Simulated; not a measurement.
# GaH (triplet): one geometry, many settings at distance Ga1–H2 = 4.370 Å

Aim: run GaH (triplet) at one geometry under a spread of methods and options, and see what each costs and gives.

The runs use an electronic-structure code, Gaussian basis; the settings change from run to run.

22 further runs of the same task are left out: 3 for a known fault of the program, 15 that didn't finish, 4 set aside as unsound or not needed.

## (1) What is computed

The geometry derives from a PBE0/def2-TZVP stationary point (not a proven minimum). One bond is set to the value named and the two fragments are kept rigid. No spin-orbit coupling is included. The filled d shell of Ga may be among the frozen orbitals whatever the setting's name suggests; the logs give the count.

2 atoms, charge 0, spin multiplicity 3.

Atoms are counted from 1 here; the program's logs count them from 0.

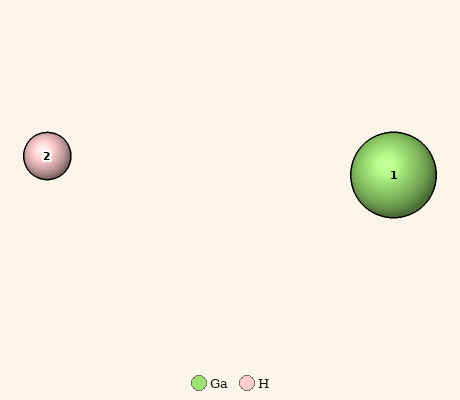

The geometry (gallium green, hydrogen pink); atoms are numbered from 1 in the order of the file.

## (2) NEVPT2(8,6)/def2-SVP

Input file in.yaml:

```yaml
crystal:
  periodic: [false, false, false]
  atoms:
    - {symbol: Ga, position_ang: [0.000000, 0.000000, 0.000000]}
    - {symbol: H, position_ang: [0.000000, 0.000000, 4.370000]}
basis:
  gaussian: {orbitals: def2-SVP, point_charges: [{charge: -1.00, position_ang: [2.788, -0.731, -0.773]}]}
magnetization: {spin_polarized: false, initial_magnetization: 2}
hamiltonian: {pseudopotentials: {relativity: scalar}}
correlation: {method: sc_nevpt2, electrons: all, active_space: {window: {electrons: 8, orbitals: 6}, states: [{multiplicity: 3, weights: [1, 1]}]}}
```

Run with:

```bash
$ dft run in.yaml --threads 1 --pin off --events-out ev --progress --plain --max-ram 2393MiB
```

Standard output:

```text
Functional definition: HF
  name "HF"
  cite "Fock, Z. Phys. 61, 126 (1930) doi:10.1007/BF01340294"
  parent pbe
  exchange = exact_x
  correlation = 0
511 factors; integrals over basis functions are off by at most 9.0e-8 eV
mean field evaluation 1: about -52750.3391 eV, gradient 5.1e0 eV
mean field evaluation 2: about -52750.3401 eV, gradient 5.1e0 eV
mean field evaluation 4: about -52750.7221 eV, gradient 1.1e0 eV
mean field evaluation 8: about -52750.7343 eV, gradient 1.1e-3 eV
mean field evaluation 16: about -52750.7244 eV, gradient 1.4e-1 eV
mean field evaluation 32: about -52750.7343 eV, gradient 1.7e-2 eV
mean field evaluation 64: about -52750.7108 eV, gradient 6.4e-4 eV
mean field -52750.73428439 eV, -1938.5537292195 hartree, gradient 1.7e-6 eV, S^2 2.000000; 9 other end points of the search recorded, 0 dependent functions left out
reference -52750.73428439 eV, -1938.5537292195 hartree; 17, 15 occupied and 20, 22 virtual orbitals, 511 factors
state -52750.97393152 eV, -1938.5625360889 hartree
state -52750.94913630 eV, -1938.5616248814 hartree
state -52750.97393152 eV, -1938.5625360889 hartree; corrected -52756.31405056 eV, -1938.7587818441 hartree
state -52750.94913630 eV, -1938.5616248814 hartree; corrected -52756.29063741 eV, -1938.7579214266 hartree
Total energy: -52756.30234399 eV, -1938.7583516354 hartree
Relativity: scalar
```

Run time: 1.5 s. Hardware: 1 thread of Arm Neoverse V2, shared host.

From the report: 225 determinants; active occupations (of the averaged states) 2.00, 2.00, 1.96, 1.00, 0.52, 0.52.

## (3) FCI states/6-31G

Input file in.yaml:

```yaml
crystal:
  periodic: [false, false, false]
  atoms:
    - {symbol: Ga, position_ang: [0.000000, 0.000000, 0.000000]}
    - {symbol: H, position_ang: [0.000000, 0.000000, 4.370000]}
basis:
  gaussian: {orbitals: 6-31G}
magnetization: {spin_polarized: false, initial_magnetization: 2}
correlation: {active_space: {window: {electrons: 4, orbitals: 17}, states: [{multiplicity: 3, weights: [1, 1, 1, 1]}, {multiplicity: 5, weights: [1]}], fixed_orbitals: true}}
```

Same command.

Standard output:

```text
Functional definition: HF
  name "HF"
  cite "Fock, Z. Phys. 61, 126 (1930) doi:10.1007/BF01340294"
  parent pbe
  exchange = exact_x
  correlation = 0
442 factors; integrals over basis functions are off by at most 9.6e-8 eV
mean field evaluation 1: about -52337.8115 eV, gradient 5.0e0 eV
mean field evaluation 2: about -52337.8123 eV, gradient 5.0e0 eV
mean field evaluation 4: about -52338.2026 eV, gradient 8.7e-1 eV
mean field evaluation 8: about -52338.2125 eV, gradient 1.7e-1 eV
mean field evaluation 16: about -52337.8808 eV, gradient 3.5e0 eV
mean field evaluation 32: about -52338.1833 eV, gradient 7.4e-7 eV
mean field evaluation 64: about -52338.1862 eV, gradient 1.6e-1 eV
mean field -52338.21296279 eV, -1923.3938502677 hartree, gradient 2.6e-6 eV, S^2 2.000000; 8 other end points of the search recorded, 0 dependent functions left out
reference -52338.21296279 eV, -1923.3938502677 hartree; 17, 15 occupied and 14, 16 virtual orbitals, 442 factors
state -52339.01234648 eV, -1923.4232270766 hartree
state -52339.00842397 eV, -1923.4230829268 hartree
state -52338.97630159 eV, -1923.4219024510 hartree
state -52335.30101194 eV, -1923.2868380476 hartree
state -52335.28643373 eV, -1923.2863023082 hartree
Total energy: -52337.51690354 eV, -1923.3682705621 hartree
```

It took 1.8 s on 1 thread of Arm Neoverse V2, shared host.

## (4) CCSDT(Q)/B on ROHF/cc-pVDZ

Input file in.yaml:

```yaml
crystal:
  periodic: [false, false, false]
  atoms:
    - {symbol: Ga, position_ang: [0.000000, 0.000000, 0.000000]}
    - {symbol: H, position_ang: [0.000000, 0.000000, 4.370000]}
basis:
  gaussian: {orbitals: cc-pVDZ}
magnetization: {spin_polarized: false, initial_magnetization: 2}
correlation: {method: ccsdt_q_b, electrons: outside_noble_gas}
accuracy: high
scf: {lower_state_search: light}
```

The command is unchanged.

Standard output:

```text
Functional definition: HF
  name "HF"
  cite "Fock, Z. Phys. 61, 126 (1930) doi:10.1007/BF01340294"
  parent pbe
  exchange = exact_x
  correlation = 0
544 factors; integrals over basis functions are off by at most 4.4e-9 eV
mean field evaluation 1: about -52345.8282 eV, gradient 4.9e0 eV
mean field evaluation 2: about -52345.8311 eV, gradient 4.9e0 eV
mean field evaluation 4: about -52346.2291 eV, gradient 5.9e-1 eV
mean field evaluation 8: about -52346.2347 eV, gradient 4.1e-4 eV
mean field evaluation 16: about -52345.8283 eV, gradient 4.9e0 eV
mean field evaluation 32: about -52346.2347 eV, gradient 1.6e-6 eV
mean field evaluation 64: about -52346.2347 eV, gradient 4.9e-2 eV
mean field evaluation 96: about -52346.2122 eV, gradient 2.7e-3 eV
mean field evaluation 128: about -52346.1911 eV, gradient 1.3e0 eV
mean field evaluation 160: about -52346.2347 eV, gradient 1.6e-3 eV
mean field -52346.23469437 eV, -1923.6886434658 hartree, gradient 3.0e-8 eV, S^2 2.000000; 9 other end points of the search recorded, 0 dependent functions left out
mean field evaluation 192: about -52346.3126 eV, gradient 8.9e-3 eV
determinant -52346.23469437 eV, -1923.6886434658 hartree, with singles and doubles -52347.49505647 eV, -1923.7349609188 hartree
determinant -52346.21224109 eV, -1923.6878183231 hartree, with singles and doubles -52347.47422435 eV, -1923.7341953526 hartree
determinant -52346.23469437 eV, -1923.6886434658 hartree, with singles and doubles -52347.49363344 eV, -1923.7349086232 hartree
determinant -52346.21224109 eV, -1923.6878183231 hartree, with singles and doubles -52347.47287931 eV, -1923.7341459233 hartree
mean field evaluation 224: about -52346.2347 eV, gradient 4.4e-3 eV
14 core orbitals not correlated: weight in the atoms' cores, before any rotation towards them, 1.000 or more for the frozen orbitals, at most 0.000 for the correlated occupied ones
reference -52346.23469437 eV, -1923.6886434658 hartree; 3, 1 occupied and 15, 17 virtual orbitals, 544 factors
second order -0.81750855 eV of doubles, -0.04526605 eV of singles
cycle   1  -1.12549496 eV  change   -2.6e-1 eV  update   5.6e-2
cycle   2  -1.27119536 eV  change   -1.5e-1 eV  update   2.3e-2
cycle   3  -1.28136624 eV  change   -1.0e-2 eV  update   4.2e-3
cycle   4  -1.28214944 eV  change   -7.8e-4 eV  update   6.1e-4
cycle   5  -1.28140513 eV  change    7.4e-4 eV  update   1.5e-4
cycle   6  -1.28155413 eV  change   -1.5e-4 eV  update   4.3e-5
cycle   7  -1.28159131 eV  change   -3.7e-5 eV  update   2.6e-5
cycle   8  -1.28152165 eV  change    7.0e-5 eV  update   1.8e-5
cycle   9  -1.28154066 eV  change   -1.9e-5 eV  update   1.1e-5
cycle  10  -1.28155256 eV  change   -1.2e-5 eV  update   4.3e-6
cycle  11  -1.28155364 eV  change   -1.1e-6 eV  update   2.0e-6
cycle  12  -1.28155348 eV  change    1.7e-7 eV  update   1.1e-6
cycle  13  -1.28155328 eV  change    1.9e-7 eV  update   6.9e-7
cycle  14  -1.28155338 eV  change   -9.2e-8 eV  update   6.8e-7
cycle  15  -1.28155339 eV  change   -1.9e-8 eV  update   5.9e-7
cycle  16  -1.28155339 eV  change   7.9e-10 eV  update   2.5e-7
cycle  17  -1.28155341 eV  change   -1.3e-8 eV  update   3.4e-8
cycle  18  -1.28155338 eV  change    2.7e-8 eV  update   1.7e-8
cycle  19  -1.28155338 eV  change    3.7e-9 eV  update   1.3e-8
cycle  20  -1.28155337 eV  change    3.7e-9 eV  update   6.1e-9
cycle  21  -1.28155337 eV  change    1.3e-9 eV  update   2.0e-9
cycle  22  -1.28155337 eV  change   2.0e-10 eV  update   1.2e-9
cycle  23  -1.28155337 eV  change  -3.7e-11 eV  update   1.3e-9
cycle  24  -1.28155337 eV  change  -3.0e-11 eV  update  9.6e-10
cycle  25  -1.28155337 eV  change   2.8e-11 eV  update  9.2e-10
cycle  26  -1.28155337 eV  change   5.7e-11 eV  update  5.0e-10
perturbative correction -0.00000188 eV, -0.0000000690 hartree
Total energy: -52347.51624962 eV, -1923.7357397525 hartree
```

Run time: 2.6 s. Hardware: 1 thread of Arm Neoverse V2, shared host.

From the report: correlation -1.2816 eV; T1 0.019; largest double amplitude 0.10.

## (5) CASCI(2,6)/def2-SVPD

Input file in.yaml:

```yaml
crystal:
  periodic: [false, false, false]
  atoms:
    - {symbol: Ga, position_ang: [0.000000, 0.000000, 0.000000]}
    - {symbol: H, position_ang: [0.000000, 0.000000, 4.370000]}
basis:
  gaussian: {orbitals: def2-SVPD, point_charges: [{charge: -0.50, position_ang: [3.647, 0.524, -0.311]}]}
magnetization: {spin_polarized: false, initial_magnetization: 2}
correlation: {active_space: {window: {electrons: 2, orbitals: 6}, fixed_orbitals: true}}
scf: {lower_state_search: off}
```

Launched as before.

Standard output:

```text
Functional definition: HF
  name "HF"
  cite "Fock, Z. Phys. 61, 126 (1930) doi:10.1007/BF01340294"
  parent pbe
  exchange = exact_x
  correlation = 0
these checks for a lower state are left out or cut short: stability, starts, cluster_reference, orbital_swaps, neighbouring_geometries, increment
440 factors; integrals over basis functions are off by at most 6.2e-4 eV
mean field evaluation 1: about -52340.0675 eV, gradient 4.9e0 eV
mean field evaluation 2: about -52340.0676 eV, gradient 4.9e0 eV
mean field evaluation 4: about -52340.4661 eV, gradient 7.8e-1 eV
mean field evaluation 8: about -52340.4712 eV, gradient 2.3e-4 eV
mean field -52340.47123133 eV, -1923.4768401057 hartree, gradient 1.7e-6 eV, S^2 2.000000; 0 other end points of the search recorded, 0 dependent functions left out
reference -52340.47123133 eV, -1923.4768401057 hartree; 17, 15 occupied and 29, 31 virtual orbitals, 440 factors
state -52340.47126415 eV, -1923.4768413119 hartree
Total energy: -52340.47126415 eV, -1923.4768413119 hartree
Checks for a lower state left out: stability, starts, cluster_reference, orbital_swaps, neighbouring_geometries, increment
```

It took 0.24 s on 1 thread of Arm Neoverse V2, shared host.

From the report: 36 determinants; active occupations 1.00, 1.00, 0.00, 0.00, 0.00, 0.00.

## (6) CCSD on ROHF/def2-SVPD

Input file in.yaml:

```yaml
crystal:
  periodic: [false, false, false]
  atoms:
    - {symbol: Ga, position_ang: [0.000000, 0.000000, 0.000000]}
    - {symbol: H, position_ang: [0.000000, 0.000000, 4.370000]}
basis:
  gaussian: {orbitals: def2-SVPD}
magnetization: {spin_polarized: false, initial_magnetization: 2}
hamiltonian: {pseudopotentials: {relativity: scalar}}
correlation: {method: ccsd, electrons: all, diis_vectors: 4}
scf: {lower_state_search: off}
```

Same command.

Standard output:

```text
Functional definition: HF
  name "HF"
  cite "Fock, Z. Phys. 61, 126 (1930) doi:10.1007/BF01340294"
  parent pbe
  exchange = exact_x
  correlation = 0
these checks for a lower state are left out or cut short: stability, starts, cluster_reference, orbital_swaps, neighbouring_geometries, increment
445 factors; integrals over basis functions are off by at most 6.2e-4 eV
mean field evaluation 1: about -52749.5802 eV, gradient 4.9e0 eV
mean field evaluation 2: about -52749.5804 eV, gradient 4.9e0 eV
mean field evaluation 4: about -52749.9797 eV, gradient 6.9e-1 eV
mean field evaluation 8: about -52749.9844 eV, gradient 1.2e-4 eV
mean field -52749.98441697 eV, -1938.5261720999 hartree, gradient 1.3e-6 eV, S^2 2.000000; 0 other end points of the search recorded, 0 dependent functions left out
reference -52749.98441697 eV, -1938.5261720999 hartree; 17, 15 occupied and 29, 31 virtual orbitals, 445 factors
second order -5.73623661 eV of doubles, -0.05091628 eV of singles
cycle   1  -5.28530473 eV  change    5.0e-1 eV  update   8.2e-2
cycle   2  -5.60817528 eV  change   -3.2e-1 eV  update   2.9e-2
cycle   3  -5.64052308 eV  change   -3.2e-2 eV  update   1.2e-2
cycle   4  -5.63773069 eV  change    2.8e-3 eV  update   2.5e-3
cycle   5  -5.64012945 eV  change   -2.4e-3 eV  update   7.9e-4
cycle   6  -5.64024764 eV  change   -1.2e-4 eV  update   1.9e-4
cycle   7  -5.64017019 eV  change    7.7e-5 eV  update   6.6e-5
cycle   8  -5.64021653 eV  change   -4.6e-5 eV  update   2.8e-5
cycle   9  -5.64020754 eV  change    9.0e-6 eV  update   1.6e-5
Total energy: -52755.62462450 eV, -1938.7334459038 hartree
Relativity: scalar
Checks for a lower state left out: stability, starts, cluster_reference, orbital_swaps, neighbouring_geometries, increment
```

Wall time 1.2 s (1 thread of Arm Neoverse V2, shared host).

From the report: correlation -5.6402 eV; T1 0.010; largest double amplitude 0.09.

## (7) FCI states/6-31G*

Input file in.yaml:

```yaml
crystal:
  periodic: [false, false, false]
  atoms:
    - {symbol: Ga, position_ang: [0.000000, 0.000000, 0.000000]}
    - {symbol: H, position_ang: [0.000000, 0.000000, 4.370000]}
basis:
  gaussian: {orbitals: "6-31G*"}
magnetization: {spin_polarized: false, initial_magnetization: 2}
correlation: {active_space: {window: {electrons: 4, orbitals: 23}, states: [{multiplicity: 3, weights: [1, 1]}], fixed_orbitals: true}}
```

Same command.

Standard output:

```text
Functional definition: HF
  name "HF"
  cite "Fock, Z. Phys. 61, 126 (1930) doi:10.1007/BF01340294"
  parent pbe
  exchange = exact_x
  correlation = 0
534 factors; integrals over basis functions are off by at most 7.9e-8 eV
mean field evaluation 1: about -52339.0900 eV, gradient 5.0e0 eV
mean field evaluation 2: about -52339.0909 eV, gradient 5.0e0 eV
mean field evaluation 4: about -52339.4858 eV, gradient 8.9e-1 eV
mean field evaluation 8: about -52339.4964 eV, gradient 1.7e-1 eV
mean field evaluation 16: about -52339.4957 eV, gradient 2.5e-1 eV
mean field evaluation 32: about -52339.4716 eV, gradient 1.5e-1 eV
mean field evaluation 64: about -52339.4964 eV, gradient 6.1e-2 eV
mean field -52339.49681173 eV, -1923.4410308459 hartree, gradient 2.3e-6 eV, S^2 2.000000; 9 other end points of the search recorded, 0 dependent functions left out
reference -52339.49681173 eV, -1923.4410308459 hartree; 17, 15 occupied and 20, 22 virtual orbitals, 534 factors
state -52340.74501789 eV, -1923.4869015764 hartree
state -52340.74084179 eV, -1923.4867481075 hartree
Total energy: -52340.74292984 eV, -1923.4868248419 hartree
```

Run time: 1.4 s. Hardware: 1 thread of Arm Neoverse V2, shared host.

## (8) MP2 on ROHF/aug-cc-pVDZ

Input file in.yaml:

```yaml
crystal:
  periodic: [false, false, false]
  atoms:
    - {symbol: Ga, position_ang: [0.000000, 0.000000, 0.000000]}
    - {symbol: H, position_ang: [0.000000, 0.000000, 4.370000]}
basis:
  gaussian: {orbitals: aug-cc-pVDZ, point_charges: [{charge: 0.50, position_ang: [3.351, -0.464, 0.357]}]}
magnetization: {spin_polarized: false, initial_magnetization: 2}
correlation: {method: mp2, electrons: valence}
accuracy: high
output: {forces: true}
```

Launched as before.

Standard output:

```text
Functional definition: HF
  name "HF"
  cite "Fock, Z. Phys. 61, 126 (1930) doi:10.1007/BF01340294"
  parent pbe
  exchange = exact_x
  correlation = 0
779 factors; integrals over basis functions are off by at most 4.7e-9 eV
mean field evaluation 1: about -52345.9523 eV, gradient 5.4e0 eV
mean field evaluation 2: about -52345.9638 eV, gradient 5.4e0 eV
mean field evaluation 4: about -52346.7146 eV, gradient 7.5e-1 eV
mean field evaluation 8: about -52346.7334 eV, gradient 1.6e-1 eV
mean field evaluation 16: about -52346.7343 eV, gradient 8.6e-9 eV
mean field evaluation 32: about -52346.4325 eV, gradient 1.2e0 eV
mean field evaluation 64: about -52346.4621 eV, gradient 3.4e0 eV
mean field -52346.73426046 eV, -1923.7070021809 hartree, gradient 1.7e-8 eV, S^2 2.000000; 8 other end points of the search recorded, 0 dependent functions left out
mean field evaluation 96: about -52346.4125 eV, gradient 2.7e0 eV
mean field evaluation 128: about -52346.2746 eV, gradient 3.2e-3 eV
9 core orbitals not correlated: weight in the atoms' cores, before any rotation towards them, 1.000 or more for the frozen orbitals, at most 0.000 for the correlated occupied ones
reference -52346.73426046 eV, -1923.7070021809 hartree; 8, 6 occupied and 28, 30 virtual orbitals, 779 factors
second order -1.28458712 eV of doubles, -0.04345827 eV of singles
the calculation of the forces begins
Total energy: -52348.06230585 eV, -1923.7558069488 hartree
Atom 0 at     0.000000     0.000000     0.000000 Å, force     0.353991    -0.049016     0.047798 eV/Å
Atom 1 at     0.000000     0.000000     4.370000 Å, force    -0.000230     0.000032    -0.009810 eV/Å
Dipole moment:    -0.578019     0.080036    -0.044966 e Å
```

It took 2.7 s on 1 thread of Arm Neoverse V2, shared host.

## (9) HF/def2-SVPD

Input file in.yaml:

```yaml
crystal:
  periodic: [false, false, false]
  atoms:
    - {symbol: Ga, position_ang: [0.000000, 0.000000, 0.000000]}
    - {symbol: H, position_ang: [0.000000, 0.000000, 4.370000]}
basis:
  gaussian: {orbitals: def2-SVPD}
magnetization: {spin_polarized: false, initial_magnetization: 2}
hamiltonian: {xc: hf}
scf: {lower_state_search: off}
output: {forces: true, orbitals: {seedname: orbitals}}
```

The command is unchanged.

Standard output:

```text
Functional definition: HF
  name "HF"
  cite "Fock, Z. Phys. 61, 126 (1930) doi:10.1007/BF01340294"
  parent pbe
  exchange = exact_x
  correlation = 0
these checks for a lower state are left out or cut short: stability, starts, cluster_reference, orbital_swaps, neighbouring_geometries, increment
440 factors; integrals over basis functions are off by at most 6.2e-4 eV
mean field evaluation 1: about -52339.9063 eV, gradient 4.9e0 eV
mean field evaluation 2: about -52339.9064 eV, gradient 4.9e0 eV
mean field evaluation 4: about -52340.3043 eV, gradient 7.1e-1 eV
mean field evaluation 8: about -52340.3092 eV, gradient 1.3e-4 eV
mean field -52340.30924868 eV, -1923.4708873530 hartree, gradient 1.5e-6 eV, S^2 2.000000; 0 other end points of the search recorded, 0 dependent functions left out
the calculation of the forces begins
reference -52340.30924868 eV, -1923.4708873530 hartree; 17, 15 occupied and 29, 31 virtual orbitals, 440 factors
Total energy: -52340.30924868 eV, -1923.4708873530 hartree
Atom 0 at     0.000000     0.000000     0.000000 Å, force    -0.000000     0.000000     0.000924 eV/Å
Atom 1 at     0.000000     0.000000     4.370000 Å, force     0.000000    -0.000000    -0.000924 eV/Å
Dipole moment:    -0.000000    -0.000000     0.004734 e Å
Checks for a lower state left out: stability, starts, cluster_reference, orbital_swaps, neighbouring_geometries, increment
```

It took 0.3 s on 1 thread of Arm Neoverse V2, shared host.

(Part 1 of 2 ends here.)
